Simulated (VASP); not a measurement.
# The band structure of Se

Se, trigonal, space group P3₁21 (No. 152); a = 4.366 Å and c = 4.954 Å. The plot shows bands calculated in VASP with the PBE functional and spin–orbit coupling (8 × 8 × 6 k-points). Zero is the top of the valence band.

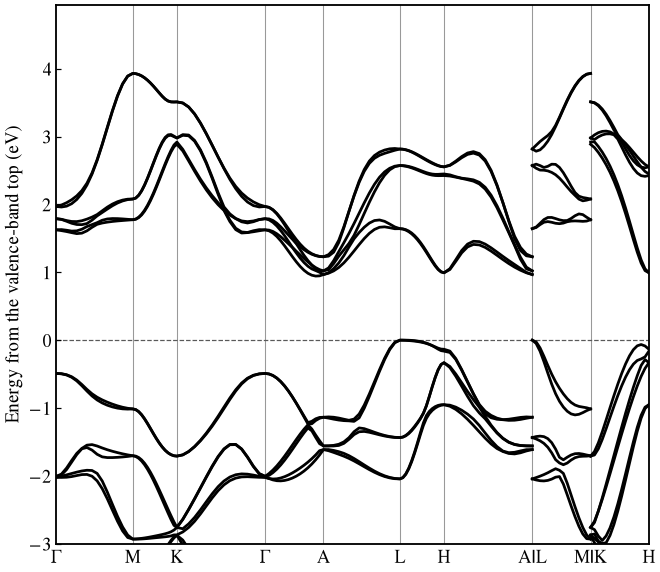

**Where on the path is the highest filled state?** At L.

**Where does the lowest empty state lie?** Between A and Γ (about 13 % of the way from A).

**Is the gap on this path direct, and how large is it?** Indirect, 0.94 eV; the smallest vertical gap is 1.11 eV.

Gaps from PBE tend to fall short of measured ones, often by a third or more.

Measured cost: 62 s on 4 MPI ranks of Intel Xeon 6975P-C (Granite Rapids), shared host (VASP, SCF and bands, PBE, spin-orbit, Se, 3 atoms, k-mesh 8×8×6, cutoff 400 eV).
